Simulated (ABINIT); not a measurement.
**Positron calculation, with input and output: Pt (part 1 of 2)**

Pt (Fm-3m, 1 atom in the cell), computed with Kohn-Sham DFT of a periodic cell, PBE, JTH PAW PBE v2.0, no spin polarisation (ABINIT 10.8.3).

The structure derives from an entry of the Crystallography Open Database.

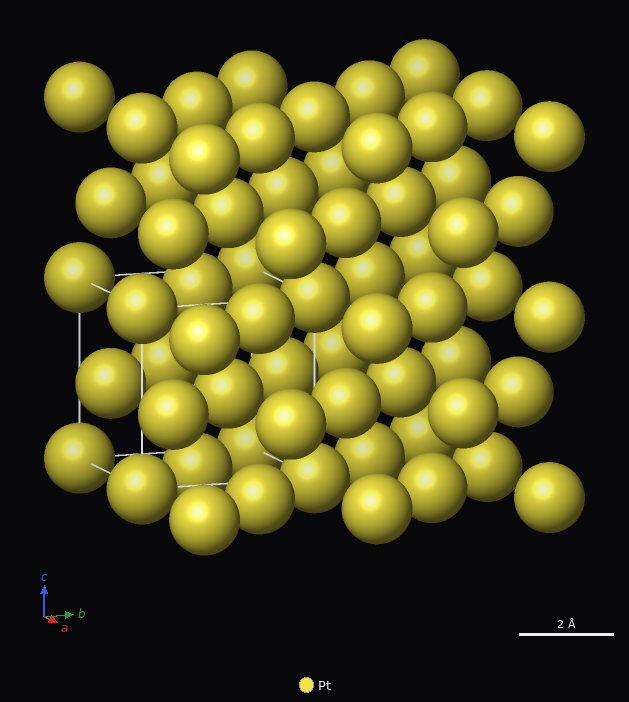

Fig. 1: The structure as given in the input (spheres-only view of the cell 4 times as large as that of the calculation, set on its symmetry axes, repeated 2 × 2 × 2, seen slightly off an axis). An atom can appear more than once, as a periodic image.

**Input file**
```
# Datasets
ndtset 2

# Pseudopotentials
pp_dirpath "./"
pseudos "Pt.GGA_PBE-JTH.xml"

# Structure
acell 5.2404588053 5.2404588053 5.2404588053
rprim
     0.0000000000     0.7071067812     0.7071067812
     0.7071067812     0.0000000000     0.7071067812
     0.7071067812     0.7071067812     0.0000000000
ntypat 1
znucl 78
natom 1
typat 1
xred
            0.0            0.0            0.0

# Plane-wave basis
ecut 12.0
pawecutdg 24.0

# Exchange and correlation
ixc 11

# SCF cycle
nstep 80

# Output
iomode 3
prteig 0
prtebands 0
prtwf 0

# Dataset 1: electrons
kptopt1 1
ngkpt1 8 8 8
nshiftk1 1
shiftk1 0.0 0.0 0.0
nband1 9
occopt1 6
tsmear1 0.00367493
tolvrs1 1.0e-10
prtden1 1

# Dataset 2: positron in the electrons' density
positron2 1
ixcpositron2 3
getden2 1
kptopt2 0
nkpt2 1
kpt2 0.0 0.0 0.0
nband2 1
occopt2 2
occ2 1.0
posocc2 1.0
toldfe2 1.0e-7
nline2 10
nnsclo2 2
optforces2 0
optstress2 0
prtden2 0
```

Machine: 1 thread of Arm Neoverse V1, 24 GiB of memory available, shared host.

Launch command:
```bash
abinit run.abi > log 2>&1
```

**Log**
```
.Version 10.8.3 of ABINIT
 DATASET    1 : space group Fm -3 m (#225); Bravais cF (face-center cubic)
================================================================================
 Values of the parameters that define the memory need for DATASET  1.
     intxc =       0    ionmov =       0      iscf =      17    lmnmax =      18
     lnmax =       6     mgfft =      18  mpssoang =       3    mqgrid =    3001
     natom =       1  nloc_mem =       2    nspden =       1   nspinor =       1
    nsppol =       1      nsym =      48    n1xccc =       1    ntypat =       1
    occopt =       6   xclevel =       2
       mpw =         208          nfft =        5832          nkpt =          29
 PAW method is used; the additional fine FFT grid is defined by:
   mgfftf=        24    nfftf =     13824
================================================================================
================================================================================

 DATASET    2 : space group Fm -3 m (#225); Bravais cF (face-center cubic)
================================================================================
 Values of the parameters that define the memory need for DATASET  2.
     intxc =       0    ionmov =       0      iscf =      17    lmnmax =      18
     lnmax =       6     mgfft =      18  mpssoang =       3    mqgrid =    3001
     natom =       1  nloc_mem =       2    nspden =       1   nspinor =       1
    nsppol =       1      nsym =      48    n1xccc =       1    ntypat =       1
    occopt =       2   xclevel =       2
       mpw =          91          nfft =        5832          nkpt =           1
 PAW method is used; the additional fine FFT grid is defined by:
   mgfftf=        24    nfftf =     13824
================================================================================
================================================================================

--------------------------------------------------------------------------------
------------- Echo of variables that govern the present computation ------------
--------------------------------------------------------------------------------
 -outvars: echo values of preprocessed input variables --------
            acell      5.2404588053E+00  5.2404588053E+00  5.2404588053E+00 Bohr
              amu      1.95080000E+02
             ecut      1.20000000E+01 Hartree
           getden1          0
           getden2          1
              ixc          11
      ixcpositron1          1
      ixcpositron2          3
           jdtset        1    2
           kptopt1          1
           kptopt2          0
         kptrlatt        8    0    0      0    8    0      0    0    8
          kptrlen1     4.19236704E+01
          kptrlen2     3.00000000E+01
            natom           1
            nband1          9
            nband2          1
           ndtset           2
            ngfft          18      18      18
          ngfftdg          24      24      24
             nkpt1         29
             nkpt2          1
            nline1          4
            nline2         10
           nnsclo1          0
           nnsclo2          2
            nstep          80
             nsym          48
           ntypat           1
           occopt1          6
           occopt2          2
        optforces1          2
        optforces2          0
        optstress1          1
        optstress2          0
        pawecutdg      2.40000000E+01 Hartree
         positron1          0
         positron2          1
           prtden1          1
           prtden2          0
        prtebands           0
           prteig           0
            prtwf           0
            rprim      0.0000000000E+00  7.0710678120E-01  7.0710678120E-01
                       7.0710678120E-01  0.0000000000E+00  7.0710678120E-01
                       7.0710678120E-01  7.0710678120E-01  0.0000000000E+00
           shiftk1     0.00000000E+00  0.00000000E+00  0.00000000E+00
           shiftk2     5.00000000E-01  5.00000000E-01  5.00000000E-01
          spgroup         225
           toldfe1     0.00000000E+00 Hartree
           toldfe2     1.00000000E-07 Hartree
           tolvrs1     1.00000000E-10
           tolvrs2     0.00000000E+00
           tsmear1     3.67493000E-03 Hartree
           tsmear2     1.00000000E-02 Hartree
            typat      1
           useylm           1
            znucl       78.00000

================================================================================

 chkinp: Checking input parameters for consistency, jdtset=   1.

 chkinp: Checking input parameters for consistency, jdtset=   2.

================================================================================
== DATASET  1 ==================================================================

--- !DatasetInfo
iteration_state: {dtset: 1, }
dimensions: {natom: 1, nkpt: 29, mband: 9, nsppol: 1, nspinor: 1, nspden: 1, mpw: 208, }
cutoff_energies: {ecut:  12.0, pawecutdg:  24.0, }
electrons: {nelect:   1.00000000E+01, charge:   0.00000000E+00, occopt:   6.00000000E+00, tsmear:   3.67493000E-03, }
meta: {optdriver: 0, ionmov: 0, optcell: 0, iscf: 17, paral_kgb: 0, }
...

 Exchange-correlation functional for the present dataset will be:
  GGA: Perdew-Burke-Ernzerhof functional - ixc=11
  J.P.Perdew, K.Burke, M.Ernzerhof, PRL 77, 3865 (1996)

 Real(R)+Recip(G) space primitive vectors, cartesian coordinates (Bohr,Bohr^-1):
 R(1)=  0.0000000  3.7055640  3.7055640  G(1)= -0.1349322  0.1349322  0.1349322
 R(2)=  3.7055640  0.0000000  3.7055640  G(2)=  0.1349322 -0.1349322  0.1349322
 R(3)=  3.7055640  3.7055640  0.0000000  G(3)=  0.1349322  0.1349322 -0.1349322
 Unit cell volume ucvol=  1.0176371E+02 bohr^3
 Angles (23,13,12)=  6.00000000E+01  6.00000000E+01  6.00000000E+01 degrees

 Coarse grid specifications (used for wave-functions):

 getcut: wavevector=  0.0000  0.0000  0.0000  ngfft=  18  18  18
         ecut(hartree)=     12.000   => boxcut(ratio)=   2.20945

 getcut : COMMENT -
  Note that boxcut > 2.2 ; recall that boxcut=Gcut(box)/Gcut(sphere) = 2
  is sufficient for exact treatment of convolution.
  Such a large boxcut is a waste : you could raise ecut
  e.g. ecut=   14.644978 Hartrees makes boxcut=2

 Fine grid specifications (used for densities):

 getcut: wavevector=  0.0000  0.0000  0.0000  ngfft=  24  24  24
         ecut(hartree)=     24.000   => boxcut(ratio)=   2.07669

--- Pseudopotential description ------------------------------------------------
- pspini: atom type   1  psp file is ./Pt.GGA_PBE-JTH.xml
 Pseudopotential format is: paw10
 basis_size (lnmax)=  6 (lmn_size= 18), orbitals=   0   0   1   1   2   2
 Spheres core radius: rc_sph= 2.51621648
 Shapefunction is SIN type: shapef(r)=[sin(pi*r/rshp)/(pi*r/rshp)]**2
 Radius for shape functions =  2.25451594
 Compensation charge density is not taken into account in XC energy/potential

   3.18926860E+02                                ecore*ucvol(ha*bohr**3)
--------------------------------------------------------------------------------

================================================================================

--- !BeginCycle
iteration_state: {dtset: 1, }
solver: {iscf: 17, nstep: 80, nline: 4, wfoptalg: 10, }
tolerances: {tolvrs: 1.00E-10, }
...

     iter   Etot(hartree)      deltaE(h)  residm     nres2
 ETOT  1  -26.919158469574    -2.692E+01 3.328E-01 5.226E+00
 ETOT  2  -27.048362530628    -1.292E-01 4.006E-02 2.813E+00
 ETOT  3  -27.018738191151     2.962E-02 1.002E-02 3.600E-01
 ETOT  4  -27.018938313704    -2.001E-04 5.214E-03 1.668E-01
 ETOT  5  -27.018094631459     8.437E-04 9.955E-04 3.249E-02
 ETOT  6  -27.018163688230    -6.906E-05 8.901E-04 1.965E-02
 ETOT  7  -27.018178575327    -1.489E-05 3.317E-04 1.396E-02
 ETOT  8  -27.018143341490     3.523E-05 2.102E-04 5.663E-03
 ETOT  9  -27.018136188687     7.153E-06 1.980E-04 2.598E-03
 ETOT 10  -27.018127628736     8.560E-06 9.013E-05 5.777E-04
 ETOT 11  -27.018126833298     7.954E-07 1.220E-04 2.672E-05
 ETOT 12  -27.018128158063    -1.325E-06 5.621E-05 2.662E-04
 ETOT 13  -27.018127115737     1.042E-06 7.214E-05 3.650E-05
 ETOT 14  -27.018126990722     1.250E-07 3.117E-05 3.000E-06
 ETOT 15  -27.018127047388    -5.667E-08 4.055E-05 6.406E-06
 ETOT 16  -27.018127005196     4.219E-08 1.854E-05 3.255E-08
 ETOT 17  -27.018127008425    -3.230E-09 2.407E-05 5.015E-08
 ETOT 18  -27.018127006982     1.444E-09 1.115E-05 7.244E-08
 ETOT 19  -27.018127007356    -3.745E-10 1.437E-05 9.428E-08
 ETOT 20  -27.018127007361    -4.864E-12 7.753E-06 1.018E-07
 ETOT 21  -27.018127007382    -2.072E-11 8.611E-06 6.907E-08
 ETOT 22  -27.018127007858    -4.759E-10 6.961E-06 2.105E-11

 At SCF step   22       nres2   =  2.10E-11 < tolvrs=  1.00E-10 =>converged.

 Cartesian components of stress tensor (hartree/bohr^3)
  sigma(1 1)= -2.41182832E-04  sigma(3 2)=  0.00000000E+00
  sigma(2 2)= -2.41182832E-04  sigma(3 1)=  0.00000000E+00
  sigma(3 3)= -2.41182832E-04  sigma(2 1)=  0.00000000E+00

--- !ResultsGS
iteration_state: {dtset: 1, }
comment   : Summary of ground state results
lattice_vectors:
- [  0.0000000,   3.7055640,   3.7055640, ]
- [  3.7055640,   0.0000000,   3.7055640, ]
- [  3.7055640,   3.7055640,   0.0000000, ]
lattice_lengths: [   5.24046,    5.24046,    5.24046, ]
lattice_angles: [ 60.000,  60.000,  60.000, ] # degrees, (23, 13, 12)
lattice_volume:   1.0176371E+02
convergence: {deltae: -4.759E-10, res2:  2.105E-11, residm:  6.961E-06, diffor: null, }
etotal    :  -2.70181270E+01
entropy   :   0.00000000E+00
fermie    :   3.41461299E-01
cartesian_stress_tensor: # hartree/bohr^3
- [ -2.41182832E-04,   0.00000000E+00,   0.00000000E+00, ]
- [  0.00000000E+00,  -2.41182832E-04,   0.00000000E+00, ]
- [  0.00000000E+00,   0.00000000E+00,  -2.41182832E-04, ]
pressure_GPa:   7.0958E+00
xred      :
- [  0.0000E+00,   0.0000E+00,   0.0000E+00, Pt]
cartesian_forces: # hartree/bohr
- [ -0.00000000E+00,  -0.00000000E+00,  -0.00000000E+00, ]
force_length_stats: {min:   0.00000000E+00, max:   0.00000000E+00, mean:   0.00000000E+00, }
...

 Integrated electronic density in atomic spheres:
 ------------------------------------------------
 Atom  Sphere_radius  Integrated_density
    1        2.51622          8.58829898

================================================================================

 ----iterations are completed or convergence reached----

 Mean square residual over all n,k,spin=   42.104E-09; max=  69.608E-07
 reduced coordinates (array xred) for    1 atoms
       0.000000000000      0.000000000000      0.000000000000
 rms dE/dt=  0.0000E+00; max dE/dt=  0.0000E+00; dE/dt below (all hartree)
    1       0.000000000000      0.000000000000      0.000000000000

 cartesian coordinates (angstrom) at end:
    1      0.00000000000000     0.00000000000000     0.00000000000000

 cartesian forces (hartree/bohr) at end:
    1     -0.00000000000000    -0.00000000000000    -0.00000000000000
 frms,max,avg= 0.0000000E+00 0.0000000E+00   0.000E+00  0.000E+00  0.000E+00 h/b
```
